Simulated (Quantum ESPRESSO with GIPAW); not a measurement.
# ¹³C powder pattern of C₂H₈IN at rest

C₂H₈IN, monoclinic, space group C2/m (No. 12). Shieldings were computed by the GIPAW method with PBEsol in Quantum ESPRESSO, after the atoms had been relaxed in the given cell. The plot shows what the C site would give in a powder that doesn't spin, from the shielding tensor alone; couplings to other nuclei are left out, and 1.4 ppm of broadening is added. No reference line is used, so all values count from the isotropic shift.

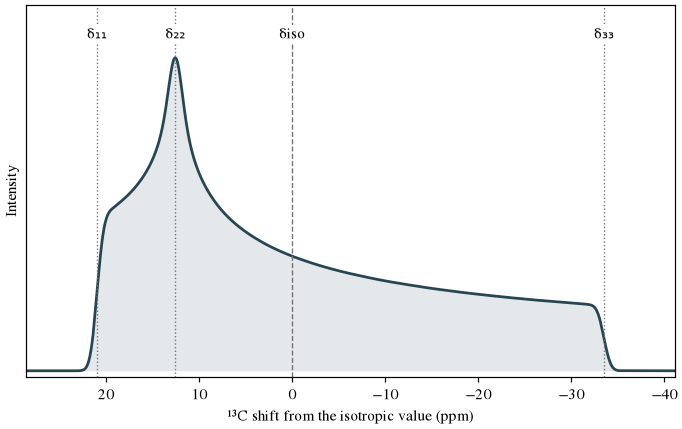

Each C atom has one N and three H at 1.10 to 1.48 Å. The pattern begins at δ₁₁ = 21.0 ppm, peaks at δ₂₂ = 12.5 ppm and ends at δ₃₃ = −33.5 ppm: the shifts with the field along each of the tensor's own axes. The span is 54.5 ppm and the skew 0.69. Fast spinning at the magic angle would gather all this into one line at zero, the mean of the three. Spin–orbit coupling, which iodine would call for, is left out. The run says nothing on whether this crystal structure is the stable one.

Wall times in the study that this comes from, which may hold more runs than are used here (PBEsol, H8C2IN, 24 atoms, k-mesh 3×3×4, cutoff 55 Ry), all on 4 MPI ranks of Arm Neoverse V1, shared host:

| program | run | wall time |
| --- | --- | --- |
| Quantum ESPRESSO | SCF | 67 s |
| Quantum ESPRESSO's gipaw.x | NMR shieldings | 12 min |

Each time is that of one step. Some steps read the files of earlier runs, which need not all be listed here.

[This study's Quantum ESPRESSO runs used a patched development version (8.0dev).]
